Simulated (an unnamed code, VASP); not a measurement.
# Cross-check of Te2Au between VASP and the unnamed code

Wanted: the spread between two codes on one cell, functional and k mesh.

Main program and level: unnamed code; plane waves, with VASP 6.6.1 beside it; band structure at PBEsol, spin-orbit coupling, single point at PBEsol and single point at PBEsol, spin-orbit coupling.

### Step 1. The starting structure

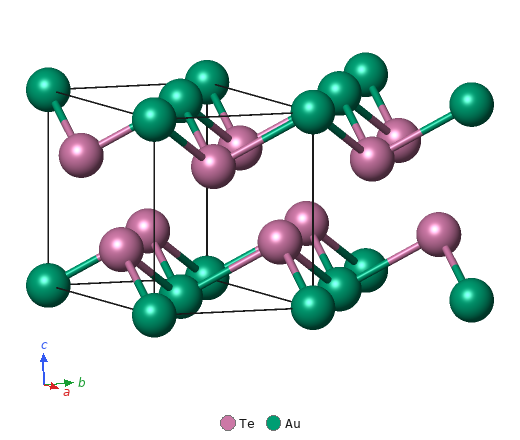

The starting structure, seen slightly off an axis (tellurium pink, gold teal). 1×2×1 cells are drawn. This picture shows the conventional cell, with its axes. Some periodic images of atoms are drawn too.

### Step 2. The unnamed code: band structure, PBEsol, spin-orbit coupling

The unnamed code runs on its fully relativistic PAW (standard-fr) files.

Levels along a path test the potential and the projectors away from the mesh points.

input.yaml

```yaml
crystal:
  lattice:
    - [3.59735, -2.2073, 0.0]
    - [3.59735, 2.2073, 0.0]
    - [-0.0033627501, 0.0, 5.0702988849]
  atoms:
    - { symbol: Te, position: [0.68935, 0.68935, 0.28833] }
    - { symbol: Te, position: [0.31065, 0.31065, 0.71167] }
    - { symbol: Au, position: [0.0, 0.0, 0.0] }
hamiltonian:
  xc: pbesol
  pseudopotentials: { kind: paw_fr }
magnetization:
  noncollinear: true
  spin_orbit: true
kpoints:
  mp_grid: { grid: [7, 7, 5] }
  band_path:
    path:
      - [0.0, 0.0, 0.0]
      - [0.19998, 0.19998, -0.36468]
      - [0.4333, 0.4333, -0.79015]
      - [0.41719, 0.41719, -0.99388]
      - [0.22407, 0.22407, -1.18561]
      - [0.08613, 0.08613, -1.32256]
      - [0.27927, 0.27927, -0.9387]
      - [0.47241, 0.47241, -0.55484]
      - [0.54159, 0.45841, -0.5]
      - [0.61437, 0.38563, -0.5]
      - [0.3211, -0.3211, 0.5]
      - [0.16055, -0.16055, 0.5]
      - [0.0, 0.0, 0.5]
      - [0.3046, 0.3046, 0.49972]
      - [0.73103, 0.73103, 0.49932]
      - [0.9138, 0.9138, 0.4756]
      - [0.91384, 0.91384, 0.39319]
      - [0.91387, 0.91387, 0.32256]
      - [0.25174, -0.74826, -0.3348]
      - [0.44486, -0.55514, -0.14307]
      - [0.50003, -0.49997, -0.07063]
      - [0.50001, -0.49999, -0.02943]
      - [0.5, -0.5, 0.0]
      - [0.26667, -0.26667, 0.0]
      - [0.03333, -0.03333, 0.0]
      - [0.13333, 0.0, -0.13333]
      - [0.36667, 0.0, -0.36667]
      - [0.46667, 0.0, 0.0]
      - [0.23333, 0.0, 0.0]
      - [0.0, 0.0, 0.0]
    npoints: 1
scf:
  occupations: { method: fermi_dirac, width: 0.05 }
  n_extra_bands: 14
output:
  forces: true
  stress: true
  eigenvalues: true
```

Run with:

```bash
dft run input.yaml --threads 2 --pin off --max-ram 4608MiB --backend cpu --events-out ev --progress --plain --runs-dir out
```

Numbers of over 12 decimals in the logs are rounded to 6 here.

The log of the run:

```text
scf.n_extra_bands = 14 over 51 filled bands (N_el = 51.0): the run solves 65 bands
Engine: dft, aarch64-unknown-linux-gnu
Pseudopotentials: kind: paw_fr
Pseudopotential: Te, paw_fr, valence charge 16, recommended cutoff 420 eV (normal), Te.paw#standard-fr
Pseudopotential: Au, paw_fr, valence charge 19, recommended cutoff 420 eV (normal), Au.paw#standard-fr
Functional definition: PBEsol
  exchange = pbesol_x
  correlation = pbesol_c
non-collinear run that drives no moment, with spin-orbit: no starting moment large enough to seed its density (crystal.atoms[].spin), no starting occupations that ask for one, no magnetisation constraint and no magnetic field, so the semilocal B_xc is pinned to zero
Crystal: 3 atoms, lattice volume = 80.521 Å³
Basis set: ecut = 420 eV, 1559 PW (Γ), exchange–correlation on 60×60×72 points (8 copies of the dense FFT grid, shifted against one another)
Bands: 65, of which v1, the nominal top of the filled ones, is band 51 counted from 1 (50 counted from 0)
Symmetry: 4 space group operations + 4 with time reversal
Magnetic group: BNS 12.59 (UNI 66), of the structure as read, at distance tolerance 4.3e-5 Å
k-points: 72 of 245
Projection manifold: j_resolved (fully-relativistic pseudo-atomic orbitals)
Non-local potential: Te, projectors of the file, l = 0: 2, l = 1: 4, l = 2: 4, l = 3: 4
Non-local potential: Au, projectors of the file, l = 0: 3, l = 1: 4, l = 2: 4, l = 3: 2
PAW form: soft (Blöchl's): semilocal exchange-correlation on the pseudo side does not see the compensation charge
PAW frozen core: Te, regenerated for the run's functional, and the local potential with it (the file was generated under x = pbe(κ = 0.804, μ = 0.219515), c = pbe(β = 0.066725))
PAW frozen core: Au, regenerated for the run's functional, and the local potential with it (the file was generated under x = pbe(κ = 0.804, μ = 0.219515), c = pbe(β = 0.066725))
PAW one-centre angular grid: Te, 590 points (default); XC on 64 Gauss nodes
PAW one-centre angular grid: Au, 590 points (default); XC on 64 Gauss nodes
Initial density: superposition of atomic densities (chi_scale 0.1, normalization cell, long waves kept (reshape's long-wave potential 0.01 eV rms))
Initial wavefunctions: pseudopotential atomic-orbital guess
Functional: x = pbesol(κ = 0.804, μ = 0.123457), c = pbesol(β = 0.046)
SCF iter   1: F=—  HF=-26856.058751 eV  |F-HF|=—  |Δ(HF+E_count)|=         —  Δρ=1.22e-1  dr2=2.29e1  dr2_m=0.00e0 (ungated)  ethr=3.10e-3  |M|=0.00e0 ∫|m|=0.00e0 μB  |m|>n=0.0e0 m-floor=0.0e0 τ_xc=0.0e0  β_m=0.30  ⟨swp⟩=8.5  Hψ=23966  notcnv=0  defer=128
preconditioner: auto → Kerker (q_TF=auto, 2.528 Å⁻¹)  [metal: Δε(μ)=0.036 eV  Ē_g=9.320 eV  σ=0.050 eV  W_gap=0.18  n_scr=22 (ndim 8)  ℏωp=19.8 eV  f_vac=0.004  D(μ)=1.96/eV (n_scr^D=16)]
spin=Noncollinear: Kerker preconditioning applied to the charge; magnetization (m_x, m_y, m_z) channels mix plain (no charge-response kernel on spin).
SCF iter   2: F=—  HF=-26853.001637 eV  |F-HF|=—  |Δ(HF+E_count)|=    3.06e0  Δρ=4.41e-2  dr2=3.31e0  dr2_m=0.00e0 (ungated)  ethr=3.10e-3  |M|=0.00e0 ∫|m|=0.00e0 μB  |m|>n=0.0e0 m-floor=0.0e0 τ_xc=0.0e0  β_m=0.38  ⟨swp⟩=3.0  Hψ=9992  notcnv=0  defer=424
SCF iter   3: F=—  HF=-26852.441461 eV  |F-HF|=—  |Δ(HF+E_count)|=   5.60e-1  Δρ=1.34e-2  dr2=2.41e-1  dr2_m=0.00e0 (ungated)  ethr=3.10e-3  |M|=0.00e0 ∫|m|=0.00e0 μB  |m|>n=0.0e0 m-floor=0.0e0 τ_xc=0.0e0  β_m=0.69  ⟨swp⟩=3.0  Hψ=6986  notcnv=0  defer=438
SCF iter   4: F=—  HF=-26852.432759 eV  |F-HF|=—  |Δ(HF+E_count)|=   8.70e-3  Δρ=8.75e-3  dr2=1.03e-1  dr2_m=0.00e0 (ungated)  ethr=4.72e-4  |M|=0.00e0 ∫|m|=0.00e0 μB  |m|>n=0.0e0 m-floor=0.0e0 τ_xc=0.0e0  β_m=0.77  ⟨swp⟩=3.0  Hψ=9238  notcnv=0  defer=442
SCF iter   5: F=—  HF=-26852.411141 eV  |F-HF|=—  |Δ(HF+E_count)|=   2.16e-2  Δρ=3.36e-3  dr2=1.52e-2  dr2_m=0.00e0 (ungated)  ethr=2.03e-4  |M|=0.00e0 ∫|m|=0.00e0 μB  |m|>n=0.0e0 m-floor=0.0e0 τ_xc=0.0e0  β_m=0.89  ⟨swp⟩=2.0  Hψ=5781  notcnv=0  defer=448
SCF iter   6: F=—  HF=-26852.408017 eV  |F-HF|=—  |Δ(HF+E_count)|=   3.12e-3  Δρ=3.77e-4  dr2=2.48e-4  dr2_m=0.00e0 (ungated)  ethr=2.98e-5  |M|=0.00e0 ∫|m|=0.00e0 μB  |m|>n=0.0e0 m-floor=0.0e0 τ_xc=0.0e0  β_m=0.91  ⟨swp⟩=2.0  Hψ=5569  notcnv=0  defer=448
SCF iter   7: F=—  HF=-26852.407972 eV  |F-HF|=—  |Δ(HF+E_count)|=   4.53e-5  Δρ=1.63e-4  dr2=5.13e-5  dr2_m=0.00e0 (ungated)  ethr=4.87e-7  |M|=0.00e0 ∫|m|=0.00e0 μB  |m|>n=0.0e0 m-floor=0.0e0 τ_xc=0.0e0  β_m=0.95  ⟨swp⟩=2.5  Hψ=7360  notcnv=0  defer=448
SCF iter   8: F=—  HF=-26852.407963 eV  |F-HF|=—  |Δ(HF+E_count)|=   9.04e-6  Δρ=6.48e-5  dr2=8.42e-6  dr2_m=0.00e0 (ungated)  ethr=1.01e-7  |M|=0.00e0 ∫|m|=0.00e0 μB  |m|>n=0.0e0 m-floor=0.0e0 τ_xc=0.0e0  β_m=0.97  ⟨swp⟩=2.0  Hψ=4821  notcnv=0  defer=448
SCF iter   9: F=—  HF=-26852.407962 eV  |F-HF|=—  |Δ(HF+E_count)|=   7.61e-7  Δρ=1.67e-5  dr2=3.51e-7  dr2_m=0.00e0 (ungated)  ethr=1.65e-8  |M|=0.00e0 ∫|m|=0.00e0 μB  |m|>n=0.0e0 m-floor=0.0e0 τ_xc=0.0e0  β_m=0.99  ⟨swp⟩=2.0  Hψ=5325  notcnv=0  defer=448
SCF iter  10: F=-26852.407962 eV  HF=-26852.407962 eV  |F-HF|=1.38e-10  |Δ(HF+E_count)|=   2.42e-8  Δρ=5.21e-6  dr2=3.66e-8  dr2_m=0.00e0 (ungated)  ethr=1.96e-10  |M|=0.00e0 ∫|m|=0.00e0 μB  |m|>n=0.0e0 m-floor=0.0e0 τ_xc=0.0e0  ⟨swp⟩=13.1  Hψ=23883  notcnv=0
SCF 1 converged in 10 iterations: F = -26852.407962 eV  dr2 = 3.66e-8
  greatest PAW one-centre occupation: 1.001 electrons in one spin orbital (limit 2), on the Au atom at site 2 (counted from 0), in its partial waves of l = 0
NSCF: frozen V_eff on 30 k-points
SCF converged after 10 iterations
Magnetization: |M| = 0.0000 μB,  M = (+0.0000, +0.0000, +0.0000) μB
Absolute magnetization: 0.0000 μB (∫|m|)
  site 0: m = (+0.0000, +0.0000, +0.0000) μB, |m| = 0.0000 μB  (R = 1.10 Å)
  site 1: m = (+0.0000, +0.0000, +0.0000) μB, |m| = 0.0000 μB  (R = 1.10 Å)
  site 2: m = (+0.0000, +0.0000, +0.0000) μB, |m| = 0.0000 μB  (R = 1.10 Å)
Free energy (F): -26852.407962 eV
Harris-Foulkes:  -26852.407962 eV  (|F-HF|=1.38e-10)
Internal energy: -26852.395970 eV  (E = F + TS)
E sigma→0 (E₀):  -26852.401966 eV
Entropy (-TS):   -0.011992 eV (-3.997 meV/atom)
Fermi energy:    11.918151 eV
--- Per-component energies (eV) ---
  E_band       = -819.781087
  E_kinetic    = 965.819529
  E_local      = -4722.166048  (includes V_loc(G=0)·N_el)
  E_nonlocal   = -552.125317
  E_hartree    = 2544.920868
  E_xc         = -473.982104
  E_vxc        = -483.638203  (∫ρ·V_xc dr)
  E_paw        = -18767.464232  (= ΣΔE_a)
  E_vpaw       = -1117.515082  (= ΣTr[D̂ρ^β])
  E_aug_tail   = 0.000949  (compensation charges beyond the density's cutoff)
  E_ewald      = -5848.471418
  E_core_change = 1.071803  (= ΣΔE_core)
  E_smearing   = -0.011992  (= −TS)
  E_closure    = 0.000000  (closes the sum)
  Σ components = -26852.407962   (vs F -26852.407962, Δ=0.00e0)
--- Forces (eV/Å), atoms counted from 1 ---
  atom   1  Te    -0.10823269    -0.00000000     0.00795431
  atom   2  Te     0.10823269     0.00000000    -0.00795431
  atom   3  Au    -0.00000000     0.00000000     0.00000000
  max |Σ_I F_I| component: 1.73e-18 eV/Å
--- Stress (GPa, compression-positive) ---
       -1.068138      -0.000000      -0.916465
       -0.000000      -4.446456      -0.000000
       -0.916465      -0.000000      -1.854662
  P = ⅓ Tr σ = -2.4564 GPa (-24.564 kbar)
--- Band table (eV; the first three rows and the last of 72) ---
  k-point 0: bands = [... 47 lower, 10.9241, 11.9647, 11.9647, 11.9750, 11.9750, 12.8612, 12.8612, 14.5631, ... 10 higher]
  k-point 1: bands = [... 47 lower, 10.8419, 11.8038, 11.8038, 12.3359, 12.3359, 12.6636, 12.6636, 14.4588, ... 10 higher]
  k-point 2: bands = [... 47 lower, 10.4812, 10.7813, 10.7813, 12.7611, 12.7611, 13.1698, 13.1698, 15.2663, ... 10 higher]
  k-point 71: bands = [... 47 lower, 8.8376, 9.7006, 9.7006, 11.7399, 11.7399, 13.0982, 13.0982, 15.9868, ... 10 higher]
```

Wall time 88 s (2 threads of Arm Neoverse V1, shared host); peak memory 0.96 GiB.

### Step 3. VASP: band structure, PBEsol, spin-orbit coupling

The same cell, functional, mesh and smearing now go to VASP, with its own data sets and cutoff.

Lines of VASP's logs that name or quote its potential files are left out.

INCAR

```
SYSTEM = Te2Au
PREC = Accurate
ENCUT = 400
EDIFF = 1E-06
NELM = 100
ISMEAR = -1
SIGMA = 0.05
LREAL = .FALSE.
ALGO = Normal
GGA = PS
LNONCOLLINEAR = .TRUE.
MAGMOM = 0 0 0 0 0 0 0 0 0
NBANDS = 34
GGA_COMPAT = .FALSE.
LASPH = .TRUE.
LSORBIT = .TRUE.
LMAXMIX = 4
LORBIT = 11
LWAVE = .FALSE.
LCHARG = .FALSE.
KPAR = 4
```

POSCAR

```
Te2Au
1.0
    3.5973500000     -2.2073000000      0.0000000000
    3.5973500000      2.2073000000      0.0000000000
   -0.0033627501      0.0000000000      5.0702988849
Te Au
2 1
Direct
    0.6893500000      0.6893500000      0.2883300000
    0.3106500000      0.3106500000      0.7116700000
    0.0000000000      0.0000000000      0.0000000000
```

KPOINTS

```
Automatic mesh
0
Gamma
7 7 5
0 0 0
```

KPOINTS_OPT

```
Line mode
16
Line-mode
Reciprocal
  0.00000000   0.00000000   0.00000000 GAMMA
  0.49995845   0.49995845  -0.91170737 Y

  0.49995845   0.49995845  -0.91170737 Y
  0.08612977   0.08612977  -1.32256054 F

  0.08612977   0.08612977  -1.32256054 F
  0.50000000   0.50000000  -0.50000000 L

  0.50000000   0.50000000  -0.50000000 L
  0.65596520   0.34403480  -0.50000000 I

  0.34403480  -0.34403480   0.50000000 I1
  0.00000000   0.00000000   0.50000000 Z

  0.00000000   0.00000000   0.50000000 Z
  0.91378714   0.91378714   0.49914581 H

  0.91378714   0.91378714   0.49914581 H
  0.91387023   0.91387023   0.32256054 F1

  0.08621286  -0.91378714  -0.49914581 H1
  0.50004155  -0.49995845  -0.08829263 Y1

  0.50004155  -0.49995845  -0.08829263 Y1
  0.50000000  -0.50000000   0.00000000 X

  0.50000000  -0.50000000   0.00000000 X
  0.00000000   0.00000000   0.00000000 GAMMA

  0.00000000   0.00000000   0.00000000 GAMMA
  0.50000000   0.00000000  -0.50000000 N

  0.50000000   0.00000000   0.00000000 M
  0.00000000   0.00000000   0.00000000 GAMMA
```

PAW data sets: Te and Au (PBE family, release 64).

Run with:

```bash
mpirun -np 4 vasp_ncl
```

The log of the run:

```text
[banner, memory and clock lines left out]
running    4 mpi-ranks, on    1 nodes
 distrk:  each k-point on    1 cores,    4 groups
 distr:  one band on    1 cores,    1 groups

 POSCAR found type information on POSCAR TeAu
 POSCAR found :  2 types and       3 ions
|                                                                             |
|               ----> ADVICE to this user running VASP <----                  |
|                                                                             |
|     You enforced a specific xc type in the INCAR file but a different       |
|     [... a line on the potential file left out ...]
|     I HOPE YOU KNOW WHAT YOU ARE DOING!                                     |
|                                                                             |

 LDA part: xc-table for (Slater+PW92), standard interpolation
 POSCAR, INCAR and KPOINTS ok, starting setup
 FFT: planning ... GRIDC
 FFT: planning ... GRID_SOFT
 FFT: planning ... GRID
 WAVECAR not read
 entering main loop
       N       E                     dE             d eps       ncg     rms          rms(c)
DAV:   1     0.999631192698E+02    0.99963E+02   -0.81348E+03  4920   0.934E+02
DAV:   2    -0.673454863758E+01   -0.10670E+03   -0.10064E+03  5844   0.194E+02
DAV:   3    -0.122661024211E+02   -0.55316E+01   -0.54261E+01  5866   0.424E+01
DAV:   4    -0.123549221351E+02   -0.88820E-01   -0.88698E-01  5858   0.602E+00
DAV:   5    -0.123567973242E+02   -0.18752E-02   -0.18749E-02  5876   0.861E-01    0.140E+01
DAV:   6    -0.117795795283E+02    0.57722E+00   -0.35216E+00  5094   0.208E+01    0.110E+01
DAV:   7    -0.117147195821E+02    0.64860E-01   -0.37369E-01  5080   0.651E+00    0.505E+00
DAV:   8    -0.117079620442E+02    0.67575E-02   -0.61550E-02  5204   0.190E+00    0.212E+00
DAV:   9    -0.117039208185E+02    0.40412E-02   -0.12644E-02  5422   0.115E+00    0.753E-01
DAV:  10    -0.117034168971E+02    0.50392E-03   -0.21613E-03  5528   0.420E-01    0.301E-01
DAV:  11    -0.117033678383E+02    0.49059E-04   -0.36657E-04  5308   0.115E-01    0.698E-02
DAV:  12    -0.117033623310E+02    0.55073E-05   -0.44044E-05  5620   0.573E-02    0.415E-02
DAV:  13    -0.117033615022E+02    0.82875E-06   -0.77742E-06  5560   0.223E-02
   1 F= -.11703362E+02 E0= -.11697413E+02  d E =-.118980E-01  mag=    -0.0000    -0.0000    -0.0000
 Start KPOINTS_OPT (optional k-point list driver)
k-point batch [1-72\192]
       N       E                     dE             ncg
DAV:   1     0.112875433386E+05   -0.20240E+05     4904
DAV:   2     0.359320240515E+04   -0.76943E+04     5784
DAV:   3     0.321336065008E+04   -0.37984E+03     5790
DAV:   4     0.320691379292E+04   -0.64469E+01     6058
DAV:   5     0.320680425941E+04   -0.10953E+00     5796
DAV:   6     0.320679998014E+04   -0.42793E-02     6152
DAV:   7     0.320679984828E+04   -0.13186E-03     5602
DAV:   8     0.320679984195E+04   -0.63338E-05     4208
DAV:   9     0.320679984157E+04   -0.38158E-06     3596
[...]
k-point batch [145-192\192]
       N       E                     dE             ncg
DAV:   1     0.207595860185E+05   -0.61208E+04     3272
DAV:   2     0.156007200029E+05   -0.51589E+04     3986
DAV:   3     0.153459218927E+05   -0.25480E+03     3892
DAV:   4     0.153418570035E+05   -0.40649E+01     3900
DAV:   5     0.153417820971E+05   -0.74906E-01     3780
DAV:   6     0.153417790776E+05   -0.30194E-02     3966
DAV:   7     0.153417790116E+05   -0.65995E-04     3736
DAV:   8     0.153417790086E+05   -0.30582E-05     2540
DAV:   9     0.153417790084E+05   -0.21243E-06     2164
```

Hardware: 4 MPI ranks of AMD EPYC 7R43 (Zen 3), shared host.

Parts of OUTCAR (step 3):

```text
ion  position               nearest neighbor table
   1  0.689  0.689  0.288-   3 2.67   3 2.98   3 2.98   2 3.20   2 3.20   2 3.47
   2  0.311  0.311  0.712-   3 2.67   3 2.98   3 2.98   1 3.20   1 3.20   1 3.47
   3  0.000  0.000  0.000-   1 2.67   2 2.67   1 2.98   1 2.98   2 2.98   2 2.98

  LATTYP: Found a base centered monoclinic cell.
 ALAT       =     7.1947000000
 B/A-ratio  =     0.6135905597
 C/A-ratio  =     0.7047270908
 COS(beta)  =    -0.0006632251

 Subroutine GETGRP returns: Found  4 space group operations
 (whereof  4 operations were pure point group operations)

The static configuration has the point symmetry C_2h.

 Found     72 irreducible k-points:

   k-points           NKPTS =     72   k-points in BZ     NKDIM =     72   number of bands    NBANDS=     34

   dimension x,y,z NGX =    28 NGY =   28 NGZ =   36
   dimension x,y,z NGXF=    56 NGYF=   56 NGZF=   72

   ENCUT  =  400.0 eV  29.40 Ry    5.42 a.u.   6.88  6.88  8.27*2*pi/ulx,y,z

   NELECT =      23.0000    total number of electrons

 k-points in reciprocal lattice and weights: Automatic mesh
   0.00000000  0.00000000  0.00000000       0.004
   0.14285714 -0.00000000  0.00000000       0.016
   0.28571429  0.00000000  0.00000000       0.016
   0.42857143 -0.00000000  0.00000000       0.016
   0.14285714  0.14285714  0.00000000       0.008
   0.28571429  0.14285714  0.00000000       0.016
   0.42857143  0.14285714  0.00000000       0.016
  -0.42857143  0.14285714  0.00000000       0.016
  -0.28571429  0.14285714  0.00000000       0.016
[...]
-0.14285714 -0.28571429  0.40000000       0.016
  -0.14285714 -0.14285714  0.40000000       0.008

 average (electrostatic) potential at core
       1 -87.5796       2 -87.5796       3 -66.7136

 E-fermi :   7.1861

 k-point     1 :       0.0000    0.0000    0.0000
  band No.  band energies     occupation
    ...
     16       3.9015      1.00000
     17       5.9497      1.00000
     18       5.9497      1.00000
     19       6.1833      1.00000
     20       6.1833      1.00000
     21       7.2378      0.26227
     22       7.2378      0.26227
     23       7.2385      0.25980
     24       7.2385      0.25980
     25       8.1317      0.00000
    ...

 k-point     2 :       0.1429   -0.0000    0.0000
  band No.  band energies     occupation
    ...
     18       4.9260      1.00000
     19       5.5900      1.00000
     20       5.5900      1.00000
     21       6.3099      1.00000
     22       6.3099      1.00000
     23       7.9242      0.00000
     24       7.9242      0.00000
     25       8.6598      0.00000
     26       8.6598      0.00000
     27      10.3302      0.00000
    ...

 k-point     3 :       0.2857    0.0000    0.0000
  band No.  band energies     occupation
    ...
     18       4.3396      1.00000
     19       4.6463      1.00000
     20       4.6463      1.00000
     21       5.3027      1.00000
     22       5.3027      1.00000
     23       7.6612      0.00007
     24       7.6612      0.00007
     25       8.6014      0.00000
     26       8.6014      0.00000
     27      10.9279      0.00000
    ...

  Total       -0.5097762     -2.2348758     -0.9414329      0.0000000      0.0000000     -0.4767585
  in kB      -10.1433760    -44.4688974    -18.7323528      0.0000000      0.0000000     -9.4863998
  external PRESSURE =     -24.4482087 kB  Pullay stress =       0.0000000 kB

  energy-cutoff  :      400.00
  volume of cell :       80.52
      direct lattice vectors                 reciprocal lattice vectors
     3.597350000 -2.207300000  0.000000000     0.138991202 -0.226521089  0.000092182
     3.597350000  2.207300000  0.000000000     0.138991202  0.226521089  0.000092182
    -0.003362750  0.000000000  5.070298885     0.000000000  0.000000000  0.197227032

 POSITION                                       TOTAL-FORCE (eV/Angst)
 -----------------------------------------------------------------------------------
      4.95870      0.00000      1.46192        -0.111358      0.000000      0.025651
      2.23264      0.00000      3.60838         0.111358      0.000000     -0.025651
      0.00000      0.00000      0.00000         0.000000     -0.000000      0.000000
 -----------------------------------------------------------------------------------
    total drift:                               -0.000000      0.000000     -0.000000

  FREE ENERGIE OF THE ION-ELECTRON SYSTEM (eV)
  ---------------------------------------------------
  free  energy   TOTEN  =       -11.7033615022 eV

  energy  without entropy=      -11.6914635261  energy(sigma->0) =      -11.69741251

 Spin-Orbit-Coupling matrix elements
 Ion:    1  E_soc:     -0.2266025
 Ion:    2  E_soc:     -0.2266025
 Ion:    3  E_soc:     -0.5764575

 total charge
# of ion       s       p       d       tot
------------------------------------------
    1        1.419   1.799   0.054   3.272
    2        1.419   1.799   0.054   3.272
    3        0.613   0.385   8.670   9.667
--------------------------------------------------
tot          3.451   3.982   8.777  16.210

 magnetization (x)
# of ion       s       p       d       tot
------------------------------------------
    1        0.000   0.000   0.000   0.000
    2        0.000   0.000   0.000   0.000
    3        0.000   0.000   0.000   0.000
--------------------------------------------------
tot          0.000   0.000   0.000   0.000

 magnetization (y)
# of ion       s       p       d       tot
------------------------------------------
    1       -0.000  -0.000  -0.000  -0.000
    2       -0.000  -0.000  -0.000  -0.000
    3        0.000   0.000   0.000   0.000
--------------------------------------------------
tot          0.000  -0.000   0.000  -0.000

 magnetization (z)
# of ion       s       p       d       tot
------------------------------------------
    1        0.000   0.000   0.000   0.000
    2        0.000   0.000   0.000   0.000
    3        0.000   0.000   0.000   0.000
--------------------------------------------------
tot          0.000   0.000   0.000   0.000

[... 3 further parts left out ...]
```

The run ends at a pressure of -2.44 GPa, with forces up to 0.11 eV/Å.

(Continued in part 2 of 2.)

[Lines on the potential files, build, host, timing and source positions are cut from VASP's logs without a mark.]

[Logs are printed without paths, hosts, clocks, repeated set-up lines and the standing remarks that a program may print on its own settings, such as how far it seeks lower states.]

[Hosts, paths, dates, database ids (printed as entryN), source tags and the programs' standing remarks are cut or masked in the printed files.]
